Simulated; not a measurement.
# GeH₂+ (doublet): inputs that go wrong at scale of all distances = 1.000

3 inputs are run for GeH₂+ (doublet) as typed; the log has to tell whether the result can be used and what must change.

The runs use an electronic-structure code, Gaussian basis; the settings change from run to run.

20 further runs of the same task are left out: 17 that didn't finish, 3 set aside as unsound or not needed.

## (1) The system

The geometry derives from a PBE0/def2-TZVP stationary point (not a proven minimum). All distances are scaled together. No spin-orbit coupling is included. The filled d shell of Ge may be among the frozen orbitals whatever the setting's name suggests; the logs give the count.

3 atoms, charge 1, spin multiplicity 2.

Atoms are counted from 1 here; the program's logs count them from 0.

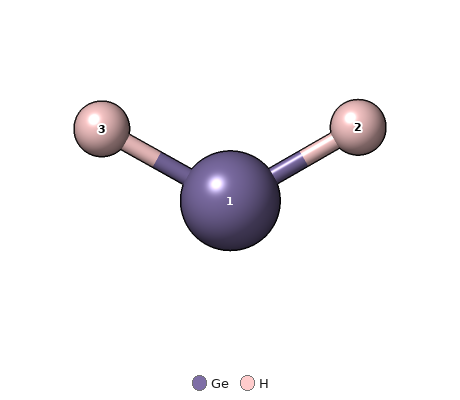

The geometry (germanium purple, hydrogen pink); atoms are numbered from 1 in the order of the file.

## (2) Attempt 1

in.yaml

```yaml
crystal:
  periodic: [false, false, false]
  atoms:
    - {symbol: Ge, position_ang: [0.000000, -0.020660, 0.000000]}
    - {symbol: H, position_ang: [0.000000, 0.744460, -1.349862]}
    - {symbol: H, position_ang: [0.000000, 0.744460, 1.349862]}
basis:
  gaussian: {orbitals: aug-cc-pVDZ}
total_charge: 1
magnetization: {spin_polarized: false, initial_magnetization: 1}
correlation: {method: sc_nevpt2, electrons: outside_noble_gas, active_space: {window: {electrons: 1, orbitals: 5}}}
output: {forces: true}
```

Started as:

```sh
$ dft run in.yaml --threads 1 --pin off --events-out ev --progress --plain --max-ram 2393MiB
```

Standard output:

```text
Functional definition: HF
  name "HF"
  cite "Fock, Z. Phys. 61, 126 (1930) doi:10.1007/BF01340294"
  parent pbe
  exchange = exact_x
  correlation = 0
576 factors; integrals over basis functions are off by at most 6.7e-4 eV
mean field evaluation 1: about -56494.5090 eV, gradient 7.0e0 eV
mean field evaluation 2: about -56494.5086 eV, gradient 7.0e0 eV
mean field evaluation 4: about -56494.9617 eV, gradient 5.1e-1 eV
mean field evaluation 8: about -56494.9659 eV, gradient 3.2e-4 eV
mean field -56494.96593245 eV, -2076.1517043544 hartree, gradient 1.6e-6 eV, S^2 0.750000; 0 other end points of the search recorded, 0 dependent functions left out
reference -56494.96593245 eV, -2076.1517043544 hartree; 17, 16 occupied and 37, 38 virtual orbitals, 576 factors
state -56494.96593245 eV, -2076.1517043544 hartree
state -56494.96593245 eV, -2076.1517043544 hartree; corrected -56496.68284915 eV, -2076.2147998794 hartree
WARN: 4 active orbitals are nearly empty or full. The corrections depend on them more than the energy does, and are more stable in an active space without them
the calculation of the forces begins
Error: an active orbital is full or empty, and SC-NEVPT2 has no forces then: leave it out of the active space
```

It took 6.5 s on 1 thread of Intel Xeon at 2.50GHz, shared host.

**Diagnosis.** The run stopped with an error. It says: «an active orbital is full or empty, and SC-NEVPT2 has no forces then: leave it out of the active space». Cure: drop the forces, or choose an active space whose orbitals are all partly filled.

## (3) Attempt 2

in.yaml

```yaml
crystal:
  periodic: [false, false, false]
  atoms:
    - {symbol: Ge, position_ang: [0.000000, -0.020660, 0.000000]}
    - {symbol: H, position_ang: [0.000000, 0.744460, -1.349862]}
    - {symbol: H, position_ang: [0.000000, 0.744460, 1.349862]}
basis:
  gaussian: {orbitals: aug-cc-pVDZ}
total_charge: 1
magnetization: {spin_polarized: false, initial_magnetization: 1}
correlation: {method: caspt2, electrons: outside_noble_gas}
scf: {lower_state_search: full}
output: {forces: true}
```

Same command.

Standard output:

```text
Error: YAML parse error: error: line 11 column 23: unknown variant `caspt2`, expected one of mp2, rpa, ccsd, ccsd_t, bccd, bccd_t, ccsdt, ccsdt_q, ccsdt_q_b, ccsdtq, fci, sc_nevpt2, fic_nevpt4_sd, fic_mrcisd_q, fic_mrcisd_q_relaxed
  --> <input>:11:23
   |
 9 | total_charge: 1
10 | magnetization: {spin_polarized: false, initial_magnetization: 1}
11 | correlation: {method: caspt2, electrons: outside_noble_gas}
   |                       ^ unknown variant `caspt2`, expected one of mp2, rpa, ccsd, ccsd_t, bccd, bccd_t, ccsdt, ccsdt_q, ccsdt_q_b, ccsdtq, fci, sc_nevpt2, fic_nevpt4_sd, fic_mrcisd_q, fic_mrcisd_q_relaxed
12 | scf: {lower_state_search: full}
13 | output: {forces: true}
   |
```

Wall time 0.07 s (1 thread of Intel Xeon at 2.50GHz, shared host).

What is wrong: The run was refused. The method's name isn't one that the program knows. Fix: name one from the list in the message.

## (4) Attempt 3

in.yaml

```yaml
crystal:
  periodic: [false, false, false]
  atoms:
    - {symbol: Ge, position_ang: [0.050000, 1.044460, -1.349862]}
    - {symbol: H, position_ang: [0.000000, 0.744460, -1.349862]}
    - {symbol: H, position_ang: [0.000000, 0.744460, 1.349862]}
basis:
  gaussian: {orbitals: cc-pVDZ}
total_charge: 1
magnetization: {spin_polarized: false, initial_magnetization: 1}
hamiltonian: {pseudopotentials: {relativity: scalar}}
correlation: {method: ccsdt, electrons: valence}
```

Same command.

Standard output:

```text
Functional definition: HF
  name "HF"
  cite "Fock, Z. Phys. 61, 126 (1930) doi:10.1007/BF01340294"
  parent pbe
  exchange = exact_x
  correlation = 0
656 factors; integrals over basis functions are off by at most 2.3e-7 eV
mean field evaluation 1: about -56677.4986 eV, gradient 1.1e1 eV
mean field evaluation 2: about -56677.5095 eV, gradient 1.1e1 eV
mean field evaluation 4: about -56677.8593 eV, gradient 6.8e-1 eV
mean field evaluation 8: about -56677.8695 eV, gradient 4.4e-3 eV
mean field evaluation 16: about -56677.8666 eV, gradient 3.2e-1 eV
mean field evaluation 32: about -56678.3693 eV, gradient 9.4e-6 eV
mean field evaluation 64: about -56677.0232 eV, gradient 6.4e-1 eV
mean field evaluation 96: about -56676.7816 eV, gradient 1.3e-2 eV
mean field evaluation 128: about -56669.4030 eV, gradient 6.4e-3 eV
mean field evaluation 160: about -56672.6427 eV, gradient 4.7e-1 eV
mean field evaluation 192: about -56676.3300 eV, gradient 2.3e0 eV
mean field evaluation 224: about -56671.5957 eV, gradient 2.5e0 eV
mean field evaluation 256: about -56677.8304 eV, gradient 2.4e0 eV
mean field evaluation 288: about -56677.4456 eV, gradient 8.0e0 eV
mean field evaluation 320: about -56676.7814 eV, gradient 8.2e-2 eV
mean field -56678.36931357 eV, -2082.8916542952 hartree, gradient 9.4e-6 eV, S^2 0.750000; 8 other end points of the search recorded, 0 dependent functions left out
mean field evaluation 352: about -56677.9503 eV, gradient 3.6e-1 eV
mean field evaluation 384: about -56679.6269 eV, gradient 3.2e0 eV
mean field evaluation 416: about -56677.9476 eV, gradient 4.4e-6 eV
mean field evaluation 448: about -56679.7558 eV, gradient 1.7e-1 eV
mean field evaluation 480: about -56679.7562 eV, gradient 5.0e-2 eV
mean field evaluation 512: about -56679.2288 eV, gradient 3.9e-1 eV
mean field evaluation 544: about -56677.0116 eV, gradient 1.1e1 eV
mean field evaluation 576: about -56679.3289 eV, gradient 1.6e-4 eV
mean field evaluation 608: about -56677.8695 eV, gradient 3.4e-6 eV
determinant -56678.36931357 eV, -2082.8916542952 hartree, with singles and doubles -56681.08834233 eV, -2082.9915767589 hartree
determinant -56677.86945355 eV, -2082.8732847782 hartree, with singles and doubles -56681.99562030 eV, -2083.0249186094 hartree
determinant -56677.38985475 eV, -2082.8556598474 hartree, with singles and doubles -56681.75542896 eV, -2083.0160917404 hartree
determinant -56676.94038163 eV, -2082.8391420150 hartree, with singles and doubles -56681.18680673 eV, -2082.9951952591 hartree
determinant -56676.78155875 eV, -2082.8333053819 hartree, with singles and doubles -56679.57086872 eV, -2082.9358106324 hartree
determinant -56676.40855735 eV, -2082.8195978331 hartree, with singles and doubles -56679.14015352 eV, -2082.9199821406 hartree
determinant -56677.86945355 eV, -2082.8732847782 hartree, with singles and doubles -56682.00762226 eV, -2083.0253596733 hartree
determinant -56677.38985475 eV, -2082.8556598474 hartree, with singles and doubles -56681.98645532 eV, -2083.0245818027 hartree
unrestricted determinant -56679.75622739 eV, -2082.9426224380 hartree, S^2 1.6370
9 core orbitals not correlated: weight in the atoms' cores, before any rotation towards them, 0.975 or more for the frozen orbitals, at most 0.034 for the correlated occupied ones
reference -56677.86945355 eV, -2082.8732847782 hartree; 8, 7 occupied and 20, 21 virtual orbitals, 656 factors
second order -2.82582895 eV of doubles, -0.05924813 eV of singles
cycle   1  -4.13816719 eV  change    1.5e-6 eV  update   4.3e-2
cycle   2  -4.21752856 eV  change   -7.9e-2 eV  update   2.0e-2
cycle   3  -4.27260733 eV  change   -5.5e-2 eV  update   1.1e-2
cycle   4  -4.31685744 eV  change   -4.4e-2 eV  update   7.1e-3
cycle   5  -4.31058280 eV  change    6.3e-3 eV  update   5.2e-3
cycle   6  -4.31505405 eV  change   -4.5e-3 eV  update   4.6e-3
cycle   7  -4.33513469 eV  change   -2.0e-2 eV  update   3.9e-3
cycle   8  -4.32542470 eV  change    9.7e-3 eV  update   2.4e-3
cycle   9  -4.32952614 eV  change   -4.1e-3 eV  update   1.7e-3
cycle  10  -4.33444749 eV  change   -4.9e-3 eV  update   1.1e-3
cycle  11  -4.33180216 eV  change    2.6e-3 eV  update   7.3e-4
cycle  12  -4.33237724 eV  change   -5.8e-4 eV  update   4.8e-4
cycle  13  -4.33163148 eV  change    7.5e-4 eV  update   2.2e-4
cycle  14  -4.33190972 eV  change   -2.8e-4 eV  update   1.4e-4
cycle  15  -4.33192139 eV  change   -1.2e-5 eV  update   9.8e-5
cycle  16  -4.33183604 eV  change    8.5e-5 eV  update   7.8e-5
cycle  17  -4.33184650 eV  change   -1.0e-5 eV  update   5.8e-5
cycle  18  -4.33190554 eV  change   -5.9e-5 eV  update   4.4e-5
cycle  19  -4.33193798 eV  change   -3.2e-5 eV  update   3.1e-5
cycle  20  -4.33191668 eV  change    2.1e-5 eV  update   1.9e-5
cycle  21  -4.33191545 eV  change    1.2e-6 eV  update   9.6e-6
cycle  22  -4.33191809 eV  change   -2.6e-6 eV  update   6.0e-6
cycle  23  -4.33192283 eV  change   -4.7e-6 eV  update   3.1e-6
cycle  24  -4.33192431 eV  change   -1.5e-6 eV  update   2.2e-6
cycle  25  -4.33192351 eV  change    8.0e-7 eV  update   1.7e-6
cycle  26  -4.33192228 eV  change    1.2e-6 eV  update   1.2e-6
cycle  27  -4.33192228 eV  change    2.0e-9 eV  update   7.6e-7
WARN: these amplitudes may be one of several solutions (largest doubles amplitude 0.33, level shift 1.69 eV)
Total energy: -56682.20137583 eV, -2083.0324799856 hartree
Relativity: scalar
```

Wall time 65 s (1 thread of Intel Xeon at 2.50GHz, shared host).

Diagnosis: The run converged, which proves nothing about the input. One atom lies on top of another. The shortest distance is 0.30 Å, against 1.55 Å in the geometry of step 1. Its energy belongs to another geometry. Fix: restore its position.

## (5) Summary

```csv
attempt,level,ended,cause,time
1,"NEVPT2(1,5)/aug-cc-pVDZ",stopped by an error,"an active orbital is full or empty, and SC-NEVPT2 has no forces then: leave it out of the active space",6.5 s
2,'caspt2'/aug-cc-pVDZ,refused,the method's name isn't one that the program knows,0.07 s
3,CCSDT on ROHF/cc-pVDZ,converged,one atom lies on top of another,65 s
```

1 stopped by an error, 1 refused, 1 converged. The input that converges on a wrong geometry or spin is the dangerous one: no error points at it, so geometry and ⟨S²⟩ have to be checked.
